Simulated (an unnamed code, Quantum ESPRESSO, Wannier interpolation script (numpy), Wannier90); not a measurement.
# CrTe: Hall response at cheaper and tighter settings

Cheaper and tighter settings are run for CrTe. Which results move, and what do they cost?

Calculated with the unnamed code; PBE, plane waves, spinors with spin–orbit coupling; Wannier interpolation.

## 1. Set-up

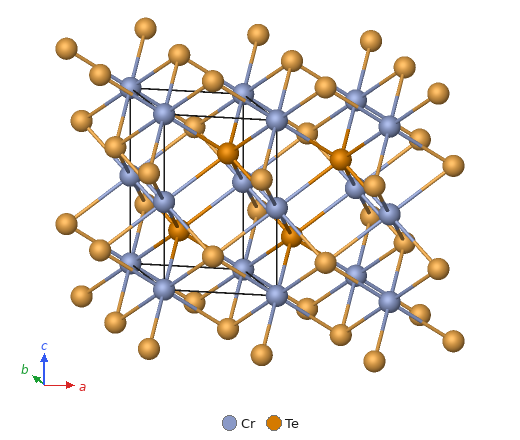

The starting structure, seen slightly off an axis (chromium light blue, tellurium orange). 2×1×1 cells are drawn. Some periodic images of atoms are drawn too.

The cell is taken from the Crystallography Open Database. 

## 2. SCF on spinors, the unnamed code

Anomalous and spin Hall currents need spin–orbit coupling here, so the states are spinors from the start. The run fixes the density and the energy scale for the windows of the Wannier step. With the coupling on, the direction of the moments lowers the symmetry and decides which components may be finite. A path through the zone is solved too, as a test for the model.

Starting order: parallel moments, majority spin along (0.00, 0.00, 1.00).

input.yaml

```yaml
crystal:
  lattice:
    - [3.981, 0.0, 0.0]
    - [-1.9905, 3.4476471325, 0.0]
    - [0.0, 0.0, 6.211]
  atoms:
    - { symbol: Cr, position: [0.0, 0.0, 0.0], spin: 3.0, spin_axis: [0.0, 0.0, 1.0] }
    - { symbol: Cr, position: [0.0, 0.0, 0.5], spin: 3.0, spin_axis: [0.0, 0.0, 1.0] }
    - { symbol: Te, position: [0.3333333333, 0.6666666667, 0.25] }
    - { symbol: Te, position: [0.6666666667, 0.3333333333, 0.75] }
kpoints:
  mp_grid: { grid: [5, 5, 3] }
  band_path:
    path:
      - [0.0, 0.0, 0.0]
      - [0.5, 0.0, 0.0]
      - [0.3333333333, 0.3333333333, 0.0]
      - [0.0, 0.0, 0.0]
      - [0.0, 0.0, 0.5]
      - [0.5, 0.0, 0.5]
    npoints: 15
scf:
  occupations: { method: fermi_dirac, width: 0.05 }
  n_extra_bands: 18
  max_iter: 120
hamiltonian:
  xc: pbe
  pseudopotentials: { kind: nc_fr }
magnetization:
  noncollinear: true
  spin_orbit: true
basis:
  ecutwfc: 900.0
output:
  write_bands: true
  eigenvalues: true
checkpoint:
  write: ck
```

Started as:

```
> dft run input.yaml --threads 16 --pin off --max-ram 30720MiB --backend cpu --events-out ev --progress --plain --runs-dir out
```

Numbers of over 12 decimals in the logs are rounded to 6 here.

The log of the run:

```text
Warning: basis.ecutwfc = 900 eV is below the records' recommended 1278.935154 eV, and the density's cutoff is lower with it unless basis.ecutrho_ratio is high enough to keep the records' density cutoff: compare with a run at a higher cutoff
scf.n_extra_bands = 18 over 60 filled bands (N_el = 60.0): the run solves 78 bands
Engine: dft, aarch64-unknown-linux-gnu
Pseudopotentials: kind: nc_fr
[...]
k-point 0: bands = [... 56 lower, 12.9630, 13.3414, 13.3762, 13.3945, 13.4244, 14.2567, 14.2649, 14.4607, ... 14 higher]
  k-point 1: bands = [... 56 lower, 12.2223, 12.7209, 13.7293, 14.1362, 14.1900, 14.5175, 14.5244, 14.9950, ... 14 higher]
  k-point 2: bands = [... 56 lower, 12.3690, 12.6385, 13.2989, 13.4275, 14.1026, 14.2649, 14.7117, 14.7377, ... 14 higher]
  k-point 9: bands = [... 56 lower, 12.2378, 12.3622, 12.6417, 13.2151, 14.2516, 14.4216, 14.7532, 14.9443, ... 14 higher]
[key lines of the parts left out:]
SCF converged after 12 iterations
Magnetization: |M| = 7.3484 μB,  M = (+0.0000, +0.0000, +7.3484) μB
Free energy (F): -10542.666375 eV
Fermi energy:    13.656943 eV
```

Elapsed: 25 s, on 16 threads of Arm Neoverse V2, shared host; peak memory 4.2 GiB.

Numbers from this step:

```
Fermi energy  : 13.66 eV
magnetization : 7.348 μB
```

The run ends ferromagnetic, in the typed pattern.

The cutoff lies under the one recommended for these potentials, to save time; total energies need not be converged at it.

## 3. Wannier functions

The dense sums are done on a tight-binding model made from this coarse mesh. The frozen window covers the Fermi energy, where the model has to be best; the outer window reaches high to give the trial orbitals states to project on.

Trial orbitals: Cr 4s, Cr 3d, Te 5s and Te 5p (40 spinor functions). The windows are counted from the Fermi energy of the run before: outer to 12.1 eV above it, frozen to 2.0 eV.

input.yaml, the sections that differ from step 2:

```yaml
kpoints:
  mp_grid: { grid: [5, 5, 3] }
checkpoint:
  read: ck
  post_process_only: true
output:
  wannier:
    kmesh: [3, 3, 3]
    projections:
      - { species: Cr, l: s, shell: 4 }
      - { species: Cr, l: d, shell: 3 }
      - { species: Te, l: s, shell: 5 }
      - { species: Te, l: p, shell: 5 }
    seedname: w
    disentanglement: { window: [-0.19, 25.78], frozen_window: [-0.19, 15.66] }
# crystal, scf, hamiltonian, magnetization, basis: as in step 2
```

The log of the run:

```text
[...]
Crystal: 4 atoms, lattice volume = 85.246 Å³
Basis set: ecut = 900 eV, 5203 PW (Γ)
Bands: 78, of which v1, the nominal top of the filled ones, is band 60 counted from 1 (59 counted from 0)
Symmetry: 12 space group operations + 12 with time reversal
[...]
k-points: 10 of 75
Projection manifold: j_resolved (fully-relativistic pseudo-atomic orbitals)
[...]
--- Band table (eV; the first three rows and the last of 10) ---
  k-point 0: bands = [... 56 lower, 12.9630, 13.3414, 13.3762, 13.3945, 13.4244, 14.2567, 14.2649, 14.4607, ... 14 higher]
  k-point 1: bands = [... 56 lower, 12.2223, 12.7209, 13.7293, 14.1362, 14.1900, 14.5175, 14.5244, 14.9950, ... 14 higher]
  k-point 2: bands = [... 56 lower, 12.3690, 12.6385, 13.2989, 13.4275, 14.1026, 14.2649, 14.7117, 14.7377, ... 14 higher]
  k-point 9: bands = [... 56 lower, 12.2378, 12.3622, 12.6417, 13.2151, 14.2516, 14.4216, 14.7532, 14.9443, ... 14 higher]
[key lines of the parts left out:]
Magnetization: |M| = 7.3484 μB,  M = (-0.0000, +0.0000, +7.3484) μB
Free energy (F): -10542.666375 eV
Fermi energy:    13.656943 eV
```

It took 18 s on 16 threads; peak memory 2.2 GiB; 4.1 min of CPU time.

The run warns that some states missed the solver's threshold; the test on the path below shows whether that reached the model.

The run wrote the overlaps, projections and energies for the next step.

## 4. Sums over the zone

Now the model is summed over the zone. Several meshes show the convergence; the finer ones use the symmetry of the state to skip equivalent points.

A script picks the subspace from the projections, lowers the spread by a short descent, and takes spin and orbital operators from the orthonormalised projections. Pairs of states closer than 0.02 eV are damped in the spin and orbital sums (the key broadening serves the optics alone). Meshes are rounded to multiples of the Wannier mesh, and the results are averaged over the point group, which imposes its zeros and equalities. The tops of the windows are set anew from the energies on the Wannier mesh. Vectors are given as (σ_yz, σ_zx, σ_xy). The axis is that of the majority spin, which the programs print as a positive magnetization (up less down electrons); the magnetic moment of electrons points against their spin, so papers that count along it give the other sign.

berry.in

```
seed = w
model = projections
fermi_energy = 13.65694
temperature = 300
threads = 16
electrons = 24
moments = 0.000 0.000 3.164  -0.000 0.000 3.164  0.000 -0.000 -0.024  -0.000 -0.000 -0.024
meshes = 24 24 24  51 51 51  75 75 75
reduce_mesh = true
outer_window = -0.19 25.51
frozen_window = -0.19 15.66
subspace_iterations = 15
spread_steps = 150
start = atomic
broadening = 0.1
plane = -0.5 -0.5 -0.0  1 0 0  0 1 0
plane_points = 61
node_window = 0.2
node_mesh = 10
tight_binding_limit = true
bands_file = bands.tsv
path = 0 0 0  0.5 0 0  0.33333333 0.33333333 0  0 0 0  0 0 0.5  0.5 0 0.5
check_window = 1.5
```

Started as:

```
> python berry.py berry.in
```

The log of the run:

```text
Wannier interpolation of Berry-phase quantities

 bands 102, functions 40, k-points 27 (3 3 3), neighbours 8
 states in the outer window: 56 to 65; frozen: 30 to 33
 subspace: Omega_I = 50.9103 A^2 after 15 iterations; least singular value of the projections 2.42e-11; spread descent 150 steps; share on the trial orbitals 0.9774
 total spread 63.0932 A^2
   n      centre (A)                     spread (A^2)
   1   -0.0005   -0.0002    0.0001     2.9084
   2    0.0000   -0.0006    0.1711     3.9120
   3    0.0005    0.0002    3.1056     2.9084
   4    0.0000    0.0006    3.2766     3.9120
   5    0.0000    0.0000    0.0006     0.9219
   6    0.0001    0.0007    0.0090     1.3265
[...]
sums are averaged over 24 operations of the point group (12 with time reversal)
 Fermi level of the model for 24 electrons at 300 K: 13.7111 eV (+54 meV from the typed one)

 bands on the path within 1.5 eV of the Fermi level: miss against the run's own, r.m.s. 77.4 meV, largest 462 meV (1471 levels)
 model ready after 12 s

 anomalous Hall conductivity at the Fermi level (S/cm)
   mesh            T = 0: yz          zx          xy    |  T: yz          zx          xy       seconds   points summed
   24   24   24          0.0         0.0         9.1  |         0.0         0.0        31.9       4.4     13824
   51   51   51          0.0         0.0       -42.4  |         0.0         0.0      -155.0       2.9      8019
   75   75   75          0.0         0.0      -149.8  |         0.0         0.0       -60.0       7.3     22815
 mesh 24 24 24: spin Hall z:xy x:yz y:zx      26.8     177.6     126.4; orbital     443.6     487.1     898.2; Nernst   0.000   0.000  -1.379
 mesh 51 51 51: spin Hall z:xy x:yz y:zx      74.2     169.4     117.8; orbital     449.9     545.1     918.3; Nernst   0.000   0.000  -1.290
 mesh 75 75 75: spin Hall z:xy x:yz y:zx      51.6     170.6     120.0; orbital     445.6     545.8     911.2; Nernst   0.000   0.000  -1.124
 without the off-diagonal position elements, mesh 51 51 51, at T:         0.0         0.0      -150.7
 largest part removed by the averaging on the shifted mesh 24 24 24 (noise of model and mesh): ahc 31, shc 46, ohc 30

 at the Fermi level, T = 300 K: states below 24.000, density of states 2.242 /eV a cell
 anomalous Nernst conductivity yz zx xy (A/(m K)):     0.000     0.000    -1.124
 plasma energies xx yy zz (eV):    3.754    3.754    5.060
 spin moment of the model (muB):    0.000    0.000    7.294
 orbital moment about the atoms (muB):   0.0000   0.0000  -0.0018
 spin Hall conductivity ((hbar/e) S/cm); rows current, columns field
   x         0.0        0.0        0.0
             0.0        0.0      170.6
             0.0     -120.0        0.0
   y         0.0        0.0     -170.6
             0.0        0.0        0.0
           120.0        0.0        0.0
   z         0.0       51.6        0.0
           -51.6        0.0        0.0
             0.0        0.0        0.0
 orbital (atom-centred) Hall conductivity ((hbar/e) S/cm); rows current, columns field
   x         0.0        0.0        0.0
             0.0        0.0      545.8
             0.0     -911.2        0.0
   y         0.0        0.0     -545.8
             0.0        0.0        0.0
           911.2        0.0        0.0
   z         0.0      445.6        0.0
          -445.6        0.0        0.0
             0.0        0.0        0.0
[...]
curvature map on 61 x 61 points: largest |Omega| x y z (A^2)       65.3       34.1      156.1

 touching points of neighbouring bands within 0.2 eV: 10 found (7 s; the search isn't exhaustive)
    k (fractional)              lower band  E-EF (eV)  Chern number
   0.3967  -0.4109  -0.4411       24       0.157 line or unresolved
   0.0172  -0.4004   0.4449       24       0.153 line or unresolved
  -0.2820   0.4111  -0.0237       24      -0.036 line or unresolved
   0.1317   0.2738  -0.0035       24      -0.032 line or unresolved
   0.3714   0.3738  -0.0663       24      -0.106 line or unresolved
  -0.0258   0.4015   0.4402       24       0.146 line or unresolved
  -0.2883  -0.2940   0.0225       24      -0.031       +1
  -0.3703   0.4447   0.3846       24       0.127 line or unresolved
  -0.3657  -0.3649  -0.0131       24      -0.140       +1
   0.3442  -0.0121  -0.4873       24       0.083       -1

 done after 41 s
```

Run time: 41 s. Hardware: 16 threads; peak memory 0.29 GiB.

The model misses the run's bands near the Fermi energy by more than 50 meV r.m.s. or 400 meV, so its sums are not taken as properties.

Numbers from this step:

```
least singular value of the projections            : 2.42e-11
miss along the path near the Fermi energy, r.m.s.  : 0.07743 eV
miss along the path near the Fermi energy, largest : 0.4617 eV
```

## 5. SCF on spinors, the unnamed code

The chain is run anew with the cutoff, the self-consistent mesh, the Wannier mesh and the top of the frozen window raised together, so their effects aren't told apart.

Starting order: parallel moments, majority spin along (0.00, 0.00, 1.00).

input.yaml, the sections that differ from step 3:

```yaml
kpoints:
  mp_grid: { grid: [6, 6, 4] }
  band_path:
    path:
      - [0.0, 0.0, 0.0]
      - [0.5, 0.0, 0.0]
      - [0.3333333333, 0.3333333333, 0.0]
      - [0.0, 0.0, 0.0]
      - [0.0, 0.0, 0.5]
      - [0.5, 0.0, 0.5]
    npoints: 15
basis:
  ecutwfc: 1020.0
output:
  write_bands: true
  eigenvalues: true
checkpoint:
  write: ck
# crystal, scf, hamiltonian, magnetization: as in step 3
```

Started as:

```
> dft run input.yaml --threads 16 --pin off --max-ram 30720MiB --backend cpu --events-out ev --progress --plain --runs-dir out
```

The log of the run:

```text
[...]
Crystal: 4 atoms, lattice volume = 85.246 Å³
Basis set: ecut = 1020 eV, 6303 PW (Γ)
Bands: 78, of which v1, the nominal top of the filled ones, is band 60 counted from 1 (59 counted from 0)
Symmetry: 12 space group operations + 12 with time reversal
[...]
k-points: 21 of 144 (time reversal used)
[...]
k-point 0: bands = [... 56 lower, 12.9749, 13.3687, 13.3776, 13.3873, 13.4272, 14.2803, 14.2885, 14.4933, ... 14 higher]
  k-point 1: bands = [... 56 lower, 12.4869, 12.9426, 13.3660, 13.7603, 14.0032, 14.4313, 14.4388, 15.0733, ... 14 higher]
  k-point 2: bands = [... 56 lower, 12.2689, 12.2689, 14.4284, 14.4284, 14.7712, 14.7712, 14.8105, 14.8105, ... 14 higher]
  k-point 20: bands = [... 56 lower, 12.4951, 12.5495, 12.6002, 12.6211, 14.7694, 14.7757, 15.0702, 15.0743, ... 14 higher]
[key lines of the parts left out:]
SCF converged after 12 iterations
Magnetization: |M| = 7.5035 μB,  M = (+0.0000, +0.0000, +7.5035) μB
Free energy (F): -10543.172962 eV
Fermi energy:    13.685777 eV
```

The job ended after 40 s (16 threads; peak memory 5.5 GiB).

Numbers from this step:

* Fermi energy: 13.69 eV
* magnetization: 7.503 μB

The run ends ferromagnetic, in the typed pattern.

Against the run before, the free energy moves by -127 meV an atom.

## 6. Wannier functions

The Wannier step is made anew for this run.

Trial orbitals: Cr 4s, Cr 3d, Te 5s and Te 5p (40 spinor functions). The windows are counted from the Fermi energy of the run before: outer to 12.1 eV above it, frozen to 3.0 eV.

input.yaml, the sections that differ from step 5:

```yaml
kpoints:
  mp_grid: { grid: [6, 6, 4] }
checkpoint:
  read: ck
  post_process_only: true
output:
  wannier:
    kmesh: [4, 4, 3]
    projections:
      - { species: Cr, l: s, shell: 4 }
      - { species: Cr, l: d, shell: 3 }
      - { species: Te, l: s, shell: 5 }
      - { species: Te, l: p, shell: 5 }
    seedname: w
    disentanglement:
      window: [-0.19, 25.76]
      frozen_window: [-0.19, 16.69]
      conv_tol: 1.0e-07
      mix: 1.0
    minimise: true
    conv_tol: 1.0e-05
    max_iter: 1500
    write_tb: true
    ahc: { kmesh: [12, 12, 9], sigma_tolerance_s_per_cm: 25.0 }
# crystal, scf, hamiltonian, magnetization, basis: as in step 5
```

The log of the run:

```text
[...]
Crystal: 4 atoms, lattice volume = 85.246 Å³
Basis set: ecut = 1020 eV, 6303 PW (Γ)
Bands: 78, of which v1, the nominal top of the filled ones, is band 60 counted from 1 (59 counted from 0)
Symmetry: 12 space group operations + 12 with time reversal
[...]
k-points: 21 of 144 (time reversal used)
Projection manifold: j_resolved (fully-relativistic pseudo-atomic orbitals)
[...]
WARN: <dir> 1512 periodic images of 1342 elements of H(R) lie 4.88e-4 to 1.95e-3 Å beyond their element's nearest image, near the 9.77e-4 Å window within which an element is shared among its images; whether they share it moves the interpolated H(k) by 1.7e-1 eV (Frobenius norm, root mean square over the Brillouin zone); at the model's own mesh points H(k) does not change
[key lines of the parts left out:]
Magnetization: |M| = 7.5035 μB,  M = (-0.0000, +0.0000, +7.5035) μB
Free energy (F): -10543.172962 eV
Fermi energy:    13.685777 eV
```

It took 52 s on 16 threads; peak memory 3.6 GiB; 11 min of CPU time.

This step gave:

```
gauge-invariant spread                         : 59.20 Å²
total spread                                   : 75.85 Å²
line searches of the spread                    : 210
subspace iterations                            : 64
mean miss of frozen states between mesh points : 0.01605 eV
```

The run warns that some states missed the solver's threshold; the test on the path below shows whether that reached the model.

[end of part 1 of 2]

[Logs and program files are shortened in this print: banners, set-up blocks, solver, clock and traceback lines can be left out without a mark of their own.]

[Logs are printed without paths, hosts, clocks, repeated set-up lines and the standing remarks that a program may print on its own settings, such as how far it seeks lower states.]

[Hosts, paths, dates, database ids (printed as entryN), source tags and the programs' standing remarks are cut or masked in the printed files.]

[Where a cell is said to come from a database of computed structures, the database is the Materials Project.]

[Lattice constants of own cells that a recipe calls measured were typed without a cited source.]

[This study's Quantum ESPRESSO runs used version 7.5.]
